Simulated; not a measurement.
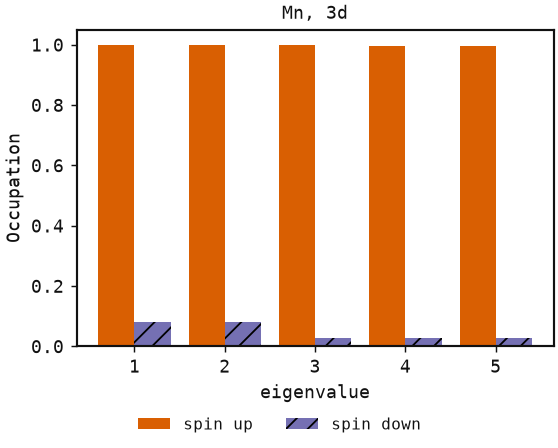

Eigenvalues of the local occupation matrix of the d shell (Löwdin-orthogonalised atomic projectors).

System: MnO, space group Fm-3m (No. 225), 2 atoms in the cell, MnO type; a = 3.26 Å, b = 3.26 Å, c = 3.26 Å, α = 60.00°, β = 60.00°, γ = 60.00°.

Method: DFT r2SCAN + D3(BJ) with three-body term+U, scalar-relativistic, plane waves, PAW, Ueff = 1.9 eV on Mn d, spin-polarised, 10×10×10 k mesh, 500 eV cutoff, Gaussian smearing of 0.05 eV.

Question: What configuration do these occupations show?

Answer: Counting eigenvalues over 0.6 as filled, Mn has 5 filled d states (d⁵), 5 up and 0 down, high spin; the eigenvalues sum to 5.2. The small eigenvalues come from mixing with neighbours' orbitals.

The cell is at −14 GPa in this functional. Open shells can settle in several states, and this one need not be the lowest.

Time and hardware: the run behind this (2 atoms in its input) needed 1.8 s (wall time) on 4 threads of Intel Xeon 6975P-C (Granite Rapids), with a peak memory of 0.46 GiB. The host was shared, and the program was a development build.
